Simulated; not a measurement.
# Angle-resolved view of the (001) face of TiSi2 (24-atom slab), part 3 of 5

How far below the vacuum do the levels of the (001) face of TiSi2 (24-atom slab) lie, and where along the normal do they sit?

DFT, PBE, plane-wave PAW, scalar-relativistic; PAW set soft_1.

So far. Step 2 (The crystal that the slab is cut from): At the Fermi level the DOS is 2.18 states/eV a cell, and on the broadened curves Ti 3d holds 70 % of the total there.

### Step 4. Layer-resolved bands, DOS and potential

The main run: bands along the zone's path, each state's share in the top and middle regions, the DOS and the planar potential.

input.yaml reads:

```yaml
crystal:
  lattice:
    - [4.7595489545, 0.0, 0.0]
    - [-7.1258533791, 4.1296379527, 0.0]
    - [0.0, 0.0, 28.91525]
  atoms:
    - { symbol: Si, position: [0.9782880384, 0.1490165286, 0.7592179818] }
    - { symbol: Si, position: [1.0217119616, 0.8509834714, 0.7592179818] }
    - { symbol: Ti, position: [1.0, 0.5, 0.7598207398] }
    - { symbol: Si, position: [0.5018732775, 0.1632802352, 0.685047317] }
    - { symbol: Si, position: [0.4981267225, 0.8367197648, 0.685047317] }
    - { symbol: Ti, position: [0.5, 0.5, 0.6857001666] }
    - { symbol: Si, position: [0.9942029558, 0.660012036, 0.6105760252] }
    - { symbol: Si, position: [1.0057970442, 0.339987964, 0.6105760252] }
    - { symbol: Ti, position: [1.0, 1.0, 0.6108998824] }
    - { symbol: Si, position: [0.5, 0.333, 0.536844745] }
    - { symbol: Si, position: [0.5, 0.667, 0.536844745] }
    - { symbol: Ti, position: [0.5, 1.0, 0.536844745] }
    - { symbol: Si, position: [1.0, 0.167, 0.463155255] }
    - { symbol: Si, position: [1.0, 0.833, 0.463155255] }
    - { symbol: Ti, position: [1.0, 0.5, 0.463155255] }
    - { symbol: Si, position: [0.5057970442, 0.839987964, 0.3894239748] }
    - { symbol: Si, position: [0.4942029558, 0.160012036, 0.3894239748] }
    - { symbol: Ti, position: [0.5, 0.5, 0.3891001176] }
    - { symbol: Si, position: [0.9981267225, 0.3367197648, 0.314952683] }
    - { symbol: Ti, position: [1.0, 1.0, 0.3142998334] }
    - { symbol: Si, position: [1.0018732775, 0.6632802352, 0.314952683] }
    - { symbol: Si, position: [0.5217119616, 0.3509834714, 0.2407820182] }
    - { symbol: Si, position: [0.4782880384, 0.6490165286, 0.2407820182] }
    - { symbol: Ti, position: [0.5, 1.0, 0.2401792602] }
kpoints:
  mp_grid: { grid: [16, 10, 1] }
scf:
  occupations: { method: fermi_dirac, width: 0.05 }
  n_extra_bands: 19
hamiltonian:
  xc: pbe
  pseudopotentials: { kind: paw, paw: { folder: soft_1 } }
output:
  forces: true
  write_potential: true
  volumetric_format: []
  dos:
    projected:
      site_lists:
        layer_1: [0, 1, 2]
        layer_2: [3, 5, 4]
        layer_3: [6, 8, 7]
        middle: [9, 10, 11, 12, 13, 14]
        other_layers: [15, 16, 17, 18, 19, 20, 21, 22, 23]
    de: 0.05
    e_range: [-30, 12]
    method: { smearing: { sigma: 0.15, scheme: gaussian } }
  eigenstates:
    kpoints:
      - [0.5, 0.0, 0.0]
      - [0.45, 0.0, 0.0]
      - [0.4, 0.0, 0.0]
      - [0.35, 0.0, 0.0]
      - [0.3, 0.0, 0.0]
      - [0.25, 0.0, 0.0]
      # [... 28 more points ...]
      - [0.33333333, -0.33333333, 0.0]
      - [0.41666667, -0.41666667, 0.0]
    e_range: [-8.0, 4.0]
    unfold:
      supercell_matrix: [[1, 0, 0], [0, 1, 0], [0, 0, 1]]
      layers:
        axis: 3
        edges: [0.101843, 0.352188, 0.388151, 0.611849, 0.647972, 0.898155]
```

Started as:

```bash
$ dft run input.yaml --threads 4 --pin off --max-ram 14336MiB --backend cpu --events-out ev --progress --plain --runs-dir out
```

Numbers of over 12 decimals in the logs are rounded to 6 here.

Output:

```text
[...]
Crystal: 24 atoms, lattice volume = 568.335 Å³
Basis set: ecut = 420 eV, 10991 PW (Γ), exchange–correlation on 64×120×400 points (8 copies of the dense FFT grid, shifted against one another)
Bands: 99, of which v1, the nominal top of the filled ones, is band 80 counted from 1 (79 counted from 0)
Symmetry: 4 space group operations
[...]
k-points: 82 of 160
[...]
SCF iter   1: F=—  HF=-30185.933881 eV  |F-HF|=—  |Δ(HF+E_count)|=         —  Δρ=3.96e-2  dr2=1.17e2  ethr=3.10e-3  ⟨swp⟩=10.5  Hψ=47862  notcnv=0  defer=64
[...]
SCF iter  13: F=-30179.105737 eV  HF=-30179.105737 eV  |F-HF|=2.23e-9  |Δ(HF+E_count)|=   2.54e-8  Δρ=6.64e-7  dr2=4.86e-9  ethr=6.25e-11  ⟨swp⟩=30.9  Hψ=80005  notcnv=0
SCF 1 converged in 13 iterations: F = -30179.105737 eV  dr2 = 4.86e-9
[...]
SCF converged after 13 iterations
Free energy (F): -30179.105737 eV
[...]
Internal energy: -30179.010956 eV  (E = F + TS)
E sigma→0 (E₀):  -30179.058346 eV
Entropy (-TS):   -0.094781 eV (-3.949 meV/atom)
Fermi energy:    6.105692 eV
[...]
--- Forces (eV/Å), atoms counted from 1 ---
  atom   1  Si     0.01079004     0.01159844     0.01374048
  atom   2  Si    -0.01079004    -0.01159844     0.01374048
  atom   3  Ti     0.00000000     0.00000000    -0.02354905
  atom   4  Si    -0.00765035     0.00983373     0.00290337
  atom   5  Si     0.00765035    -0.00983373     0.00290337
  atom   6  Ti     0.00000000     0.00000000     0.00942684
  atom   7  Si    -0.00477810    -0.00224489    -0.00895238
  atom   8  Si     0.00477810     0.00224489    -0.00895238
  atom   9  Ti     0.00000000     0.00000000    -0.00201884
  atom  10  Si    -0.20919546     0.06094828     0.03154760
  atom  11  Si     0.20919546    -0.06094828     0.03154760
  atom  12  Ti     0.00000000     0.00000000     0.08882351
  atom  13  Si     0.20919546    -0.06094828    -0.03154760
  atom  14  Si    -0.20919546     0.06094828    -0.03154760
  atom  15  Ti     0.00000000     0.00000000    -0.08882351
  atom  16  Si     0.00477810     0.00224489     0.00895238
  atom  17  Si    -0.00477810    -0.00224489     0.00895238
  atom  18  Ti     0.00000000     0.00000000     0.00201884
  atom  19  Si     0.00765035    -0.00983373    -0.00290337
  atom  20  Ti     0.00000000     0.00000000    -0.00942684
  atom  21  Si    -0.00765035     0.00983373    -0.00290337
  atom  22  Si    -0.01079004    -0.01159844    -0.01374048
  atom  23  Si     0.01079004     0.01159844    -0.01374048
  atom  24  Ti     0.00000000     0.00000000     0.02354905
  max |Σ_I F_I| component: 2.78e-17 eV/Å
--- Band table (eV; the first three rows and the last of 82) ---
  k-point 0: bands = [... 76 lower, 4.8968, 4.9552, 4.9819, 5.0316, 5.2274, 6.2596, 6.3266, 6.3270, ... 15 higher]
  k-point 1: bands = [... 76 lower, 4.8761, 4.9441, 5.0066, 5.0134, 5.4821, 6.1733, 6.2885, 6.3493, ... 15 higher]
  k-point 2: bands = [... 76 lower, 4.9754, 5.0836, 5.1665, 5.3677, 5.7358, 6.0324, 6.0766, 6.1731, ... 15 higher]
  k-point 81: bands = [... 76 lower, 5.8835, 6.0503, 6.1036, 6.1509, 6.3122, 6.3460, 6.7899, 6.9167, ... 15 higher]
```

The job ended after 5.3 min (4 threads of Intel Xeon at 2.50GHz (Skylake/Cascade Lake), shared host; peak memory 3.8 GiB).

This step gave:

| Item | Value |
| --- | --- |
| free energy | -30179.1057 eV |
| energy at zero smearing | -30179.0583 eV |
| smearing term TS | 0.09478 eV |
| share of occupied states in no projected shell | 0.0184 of the occupied states in the window |
| DOS at the Fermi level | 11.70 states/eV/cell |
| work function, upper face | 3.674 eV |
| work function, lower face | 3.674 eV |

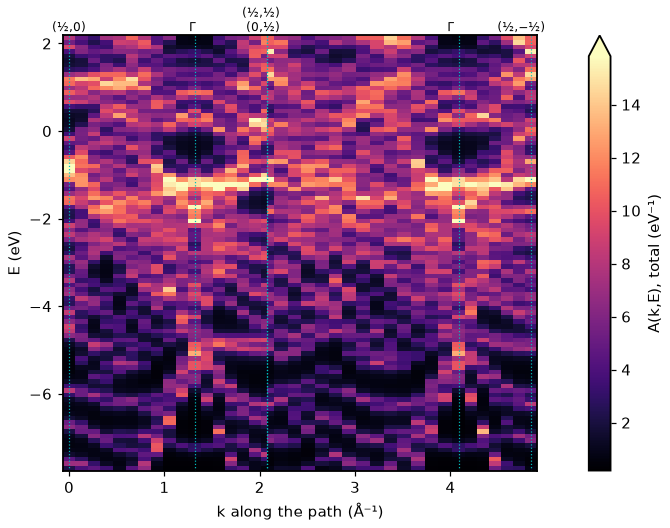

A(k,E), total over k along the path and E. Zero: Fermi level.

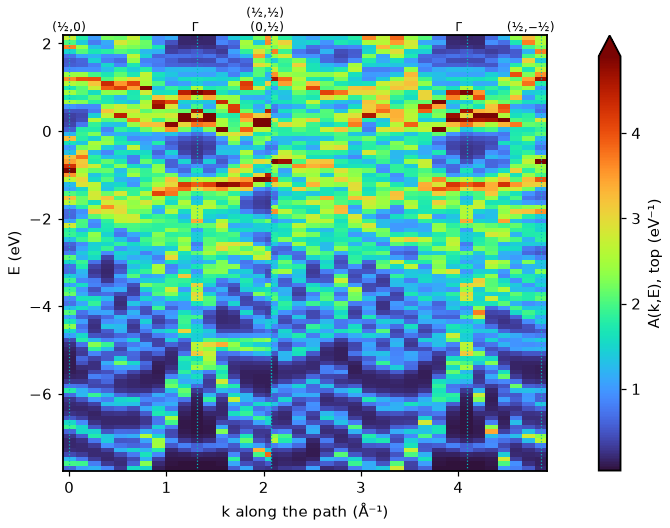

A(k,E), top over k along the path and E. Zero: Fermi level.

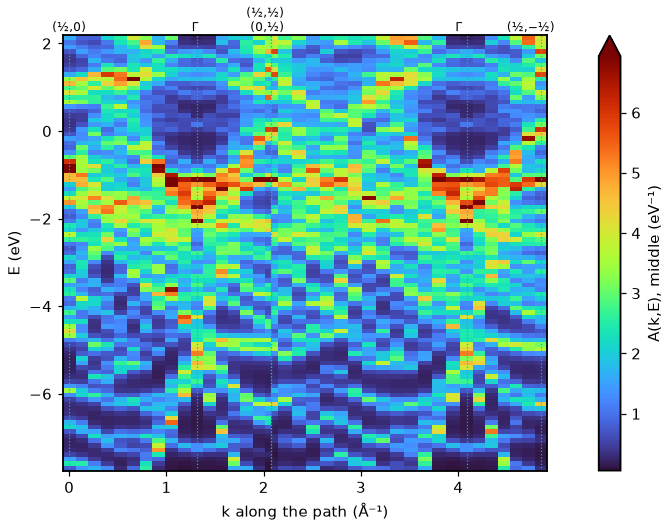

A(k,E), middle over k along the path and E. Zero: Fermi level.

Peaks of A(k,E) at the labelled points: for each region the eleven nearest the zero at most, each over 6 % of that point's highest, and the highest may be left out; weight and spread sum the levels within three half widths or 0.3 eV, so near peaks share levels. Peaks of the spectral function, the first 40 of 160 rows:

```tsv
point	weight on	E (eV)	A (1/eV)	weight near the peak	rms spread of levels (eV)
(½,0)	total	-1.62	11.27	4	0.064
(½,0)	total	-1.5	11.44	4	0.064
(½,0)	total	-1.08	12.9	8	0.093
(½,0)	total	-0.88	24.89	12	0.146
(½,0)	total	-0.18	9.024	2	0
(½,0)	total	0.68	9.756	4	0.105
(½,0)	total	0.88	10.55	6	0.177
(½,0)	total	1.12	11.99	6	0.142
(½,0)	total	1.22	11.52	4	0.06
(½,0)	total	1.92	9.233	4	0.127
(½,0)	top	-2.4	2.101	1.072	0.109
(½,0)	top	-2.18	2.994	1.072	0.109
(½,0)	top	-1.5	3.43	1.093	0.063
(½,0)	top	-0.9	6.342	2.983	0.15
(½,0)	top	-0.64	4.054	2.614	0.124
(½,0)	top	-0.18	3.323	0.764	0
(½,0)	top	0.68	2.49	0.965	0.104
(½,0)	top	0.88	2.486	1.352	0.175
(½,0)	top	1.22	3.942	1.192	0.056
(½,0)	top	1.92	3.663	1.516	0.126
(½,0)	middle	-2.18	2.545	1.443	0.105
(½,0)	middle	-1.62	5.142	1.566	0.06
(½,0)	middle	-1.08	4.917	2.664	0.1
(½,0)	middle	-0.88	8.965	4.503	0.137
(½,0)	middle	-0.76	8.778	3.666	0.088
(½,0)	middle	-0.18	1.499	0.281	0
(½,0)	middle	0.68	3.634	1.525	0.105
(½,0)	middle	0.88	4.066	2.562	0.179
(½,0)	middle	1.12	4.953	2.1	0.127
(½,0)	middle	1.92	1.442	0.66	0.125
Γ	total	-2.42	5.788	1	0
Γ	total	-2.06	16.03	7	0.131
Γ	total	-1.74	15.61	7	0.162
Γ	total	-1.16	15.63	8	0.164
Γ	total	-0.9	6.334	4	0.107
Γ	total	0.22	11.63	5	0.126
Γ	total	0.44	9.727	5	0.126
Γ	total	0.88	11.23	4	0.135
Γ	total	1.18	5.675	4	0.204
Γ	total	1.38	5.225	2	0.102
```

The DOS has structure finer than the step of the table below, so its rows give means over 1 eV, whole bins alone (the curve runs from -14.4 to 1.88 eV). Peaks (eV: height): total -6.1: 8.13, -1.2: 21.5, 0.3: 17.3, 1.1: 17.5; Si 3p -4.8: 6.55, -3.7: 6.90, -2.2: 9.31, 0.2: 4.64; Ti 3d -1.1: 12.0, 0.3: 11.0, 1.1: 12.8; Si 3s -10.6: 3.21, -8.1: 3.63, -6.9: 3.54, -6.1: 4.13; Ti 4s -11.6: 0.617, -4.8: 0.454, -4.0: 0.458, 1.1: 0.814.

* holds the states left over by the projection beside any projected weight of its own. DOS against E, zero at the Fermi level; means over each step; values in states/eV/cell:

```tsv
E (eV)	total	Si 3p	Ti 3d	Si 3s	Ti 4s	Ti 4p*
-13	0.0727	0.00311	1.3e-4	0.0416	0.0275	1.2e-4
-12	1.81	0.250	0.0108	1.04	0.499	0.0139
-11	4.03	1.01	0.0776	2.38	0.506	0.0590
-10	3.93	1.24	0.166	2.23	0.238	0.0589
-9	4.52	1.58	0.297	2.38	0.196	0.0603
-8	6.00	2.09	0.575	3.02	0.241	0.0705
-7	5.40	1.77	0.623	2.74	0.203	0.0675
-6	5.34	1.85	0.638	2.56	0.208	0.0854
-5	6.89	4.68	0.836	0.915	0.355	0.101
-4	8.82	5.74	1.32	1.17	0.418	0.173
-3	11.0	6.97	2.31	1.12	0.335	0.293
-2	15.6	8.62	5.25	0.945	0.226	0.512
-1	17.4	6.29	9.76	0.560	0.151	0.683
0	12.9	3.45	8.22	0.502	0.159	0.555
1	14.4	2.45	10.1	0.631	0.446	0.742
```

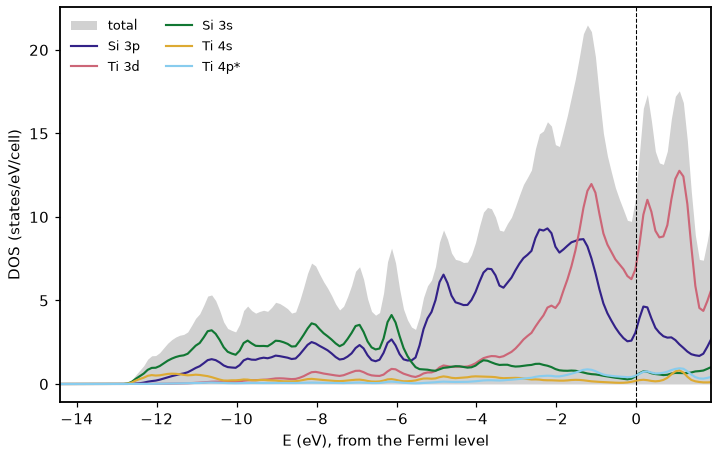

DOS, plotted against E.

This run's widths, added to any smearing of the DOS itself: Gaussian 0.15 eV, Lorentzian 0.2 eV plus 0.05 an eV of depth. Table of intensity by binding energy, zero at the Fermi level; values in % of the maximum within 13 eV:

```tsv
binding energy (eV)	21.2 eV	100 eV	400 eV	1486.7 eV	5950 eV
0	36.2	37.2	34.0	27.6	12.2
2	53.9	58.9	69.9	79.5	44.4
4	18.7	24.2	38.6	67.5	52.8
6	11.1	15.3	32.8	92.3	90.9
8	9.70	14.2	33.4	99.9	99.8
10	4.82	8.17	22.5	73.7	75.9
12	-	3.09	10.1	37.2	41.2
14	-	0.463	1.22	4.00	4.22
```

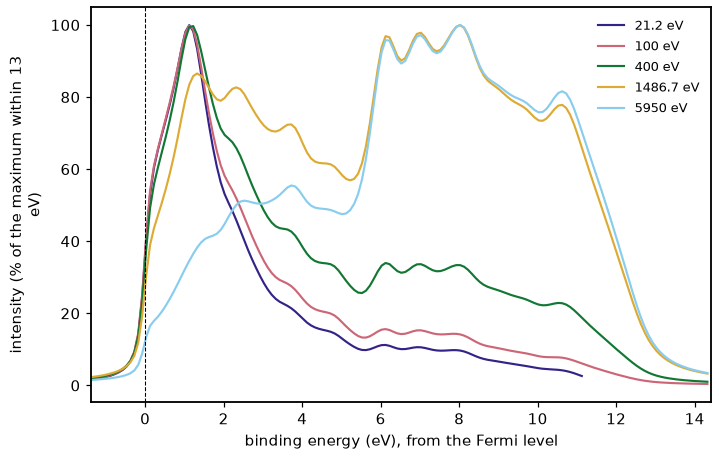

Intensity, plotted against binding energy.

Maxima picked by a test of local sharpness, so broad peaks and shoulders can be missing; peaks within 0.45 eV of a curve's cut are left out. Valence peaks, by row:

```tsv
photon energy (eV)	binding energy (eV)	height (% of the maximum within 13 eV)	main shell	its share (%)
21.2	6.95	10.62	Ti 3d	58.55
21.2	6.1	11.25	Ti 3d	60.35
21.2	1.15	100	Ti 3d	93.68
100	7	15.31	Si 3s	39.9
100	6.1	15.64	Ti 3d	39.92
100	1.15	100	Ti 3d	86.31
400	10.55	22.89	Si 3s	75.66
400	8	33.42	Si 3s	66.79
400	7	33.69	Si 3s	65.26
400	6.15	34.01	Si 3s	62.05
400	1.2	100	Ti 3d	69.05
1487	10.6	77.91	Si 3s	88.16
1487	8	100	Si 3s	87.54
1487	7	97.96	Si 3s	87.34
1487	6.15	97.22	Si 3s	85.97
1487	3.7	72.5	Si 3s	53.39
1487	2.3	82.69	Si 3s	40.54
1487	1.3	86.55	Ti 3d	36.47
5950	10.6	81.61	Si 3s	90.03
5950	8.05	100	Si 3s	93.24
5950	7	97.28	Si 3s	93.44
5950	6.15	96.18	Si 3s	92.93
5950	3.75	55.52	Si 3s	74.9
5950	2.5	51.28	Si 3s	72.93
```

The planar mean, electrostatic potential oscillates, so the rows of the table below give means over windows of 2.17 Å about each position, cut where the curve ends. Its maxima inside the range that stand out by 2 % of the span (Å: eV): 8.1: -1.61, 10.1: -1.42, 12.3: -1.48, 14.5: -1.48, 16.6: -1.48, 18.8: -1.42, 20.8: -1.61. Its minima: 6.9: -13.6, 9.1: -13.5, 11.3: -13.5, 13.4: -13.4, 15.5: -13.4, 17.6: -13.5, 19.8: -13.5, 22.0: -13.6.

From the Fermi level. The planar mean, electrostatic potential by z; means over each step:

```tsv
z (Å)	planar mean, electrostatic potential (eV)
1.08	3.67
3.25	3.66
5.42	0.552
7.59	-8.29
9.77	-8.13
11.93	-8.20
14.11	-8.23
16.27	-8.21
18.45	-8.11
20.62	-8.26
22.79	-4.80
24.95	3.59
27.12	3.67
```

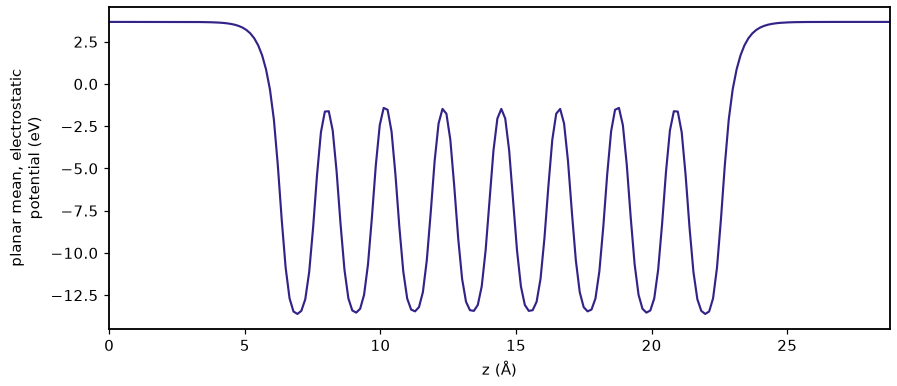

Planar mean, electrostatic potential, plotted against z.

Shapes are the site's partial DOS without matrix elements, which overweights lines from ligand s bands. Table of intensity by emission energy less the core level's binding energy, zero at the Fermi level; read off at these points; values in % of the unpolarised maximum:

```tsv
emission energy less the core level's binding energy (eV)	Si K-beta	Si K-beta, E along x	Si K-beta, E along y	Si K-beta, E along z	Si L2,3	Ti L-alpha
-14.0	1.26	1.26	1.20	1.31	3.02	0.177
-13.0	2.26	2.25	2.11	2.41	9.21	0.258
-12.0	5.52	5.48	5.11	5.97	36.0	0.497
-11.0	11.7	11.7	10.8	12.6	71.4	1.18
-10.0	16.3	17.4	13.4	18.2	78.1	2.24
-9.0	20.8	21.4	17.8	23.0	85.1	3.81
-8.0	24.9	24.1	25.2	25.3	99.9	6.14
-7.0	25.9	24.8	29.3	23.4	97.5	7.29
-6.0	31.2	31.1	36.5	26.1	86.2	7.98
-5.0	54.0	60.6	59.3	42.2	40.1	10.4
-4.0	71.4	66.7	77.8	69.6	42.5	16.3
-3.0	87.7	77.2	87.3	98.5	41.2	28.7
-2.3	99.3	93.2	98.1	106	38.3	48.2
-2.2	99.8	95.0	98.4	106	37.1	52.0
-2.1	100.0	96.5	98.2	105	35.8	56.0
-2.0	99.8	97.9	97.7	104	34.5	60.5
-1.6	95.7	101	92.4	94.0	29.1	82.0
-1.0	75.4	83.1	72.5	70.4	21.4	99.4
0.0	26.7	26.2	25.9	26.9	7.53	42.0
1.0	5.78	5.73	5.66	5.76	0.808	3.44
```

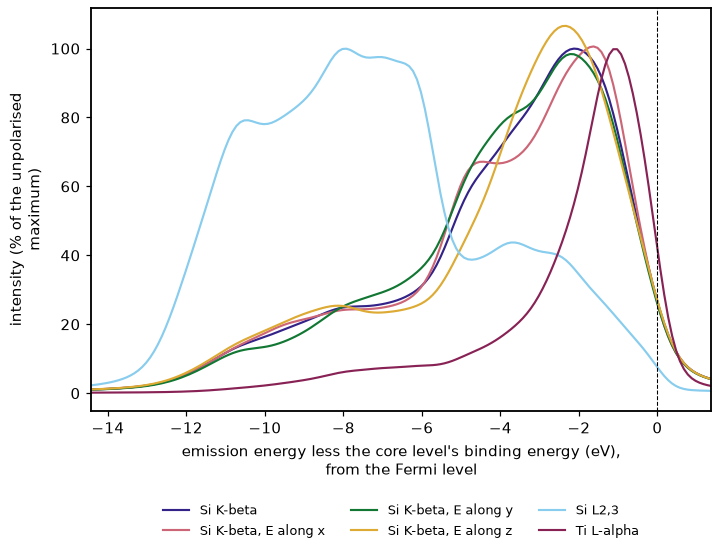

Intensity against emission energy less the core level's binding energy.

Shapes are the site's partial DOS without matrix elements, which overweights lines from ligand s bands. Emission peaks, by row:

```tsv
line	energy (eV)	height (%)
Si K-beta	-2.1	100
Si K-beta, E along x	-4.45	67.18
Si K-beta, E along x	-1.65	100.6
Si K-beta, E along y	-2.2	98.44
Si K-beta, E along z	-8.15	25.39
Si K-beta, E along z	-2.35	106.6
Si L2,3	-10.45	79.23
Si L2,3	-7.95	100
Si L2,3	-3.7	43.76
Ti L-alpha	-1.1	100
```

Recipe: projected DOS times atomic cross section and asymmetry factor (linear light, 30° from the polarisation), occupied states only, Fermi edge at 20 K, a Lorentzian width of 0.2 eV growing by 0.05 eV per eV of binding energy, and a resolution of 0.15 eV. Each atom is damped by exp[−depth/(λ cos θ)], θ = 30° from the normal, λ from the universal curve. Curves are cut 10 eV under the photon energy, above any shell that the free atom's threshold puts out of reach, or at the lower edge of the window: 11.2 eV at 21.2 eV, 14.4 eV at 100 eV, 14.4 eV at 400 eV, 14.4 eV at 1486.7 eV and 14.4 eV at 5950 eV. A star in tables and legends marks shells that hold the states left over by the projection (1.8 % of the filled ones), a stand-in for orbitals that the files don't project on. Matrix elements of the solid and inelastic losses aren't modelled, nor non-dipole terms, which matter above 3 keV.

Share of each shell in the spectrum's area (%), by photon energy:

```tsv
shell	21.2 eV	100 eV	400 eV	1486.7 eV	5950 eV
Si 3s	6.6	12.9	33.1	68.6	85.2
Si 3p	10.8	21.3	28.5	16.7	4.5
Ti 4s	0.6	0.6	1.9	5.0	9.0
Ti 3d	81.6	65.0	35.9	9.0	1.0
```

Regions along c: top from 18.7 to 26.0 Å, middle from 11.2 to 17.7 Å.

States with weight above 0.08 nearest the zero at (½,0) of the zone, within the window kept, -7.6 to 2.2 eV (levels that the program groups as degenerate share a row):

```tsv
E (eV)	weight, total	weight, top	weight, middle
-1.10	2.00	0.37	0.84
-0.93	2.00	0.76	0.32
-0.89	2.00	0.29	1.02
-0.85	2.00	0.64	0.48
-0.75	2.00	0.16	1.51
-0.63	2.00	0.77	0.33
-0.18	2.00	0.76	0.28
0.68	2.00	0.51	0.75
0.89	2.00	0.45	0.78
1.11	2.00	0.39	1.04
```

States with weight above 0.08 nearest the zero at (0,½) of the zone, within the window kept, -7.6 to 2.2 eV (levels that the program groups as degenerate share a row):

```tsv
E (eV)	weight, total	weight, top	weight, middle
-1.08	2.00	0.33	1.04
-1.04	2.00	0.91	0.09
-0.67	2.00	0.65	0.48
-0.16	2.00	0.43	0.87
0.03	2.00	0.17	1.23
0.16	2.00	0.85	0.20
0.25	2.00	0.84	0.16
0.46	2.00	0.92	0.11
0.79	2.00	0.17	1.37
1.06	2.00	0.74	0.40
```

The largest force component on a free atom is 0.024 eV/Å, so the atoms are at rest for these settings too. At the Fermi level the DOS is 11.70 states/eV a cell, and on the broadened curves Ti 3d holds 62 % of the total there.

(Continued in part 4 of 5.)

[Logs are printed without paths, hosts, clocks, repeated set-up lines and the standing remarks that a program may print on its own settings, such as how far it seeks lower states.]

[Hosts, paths, dates, database ids (printed as entryN), source tags and the programs' standing remarks are cut or masked in the printed files.]

[Maps of the electrostatic potential energy from the program leave out the sawtooth potential of an applied field or a dipole correction, so their vacuum need not be flat; work functions include it.]
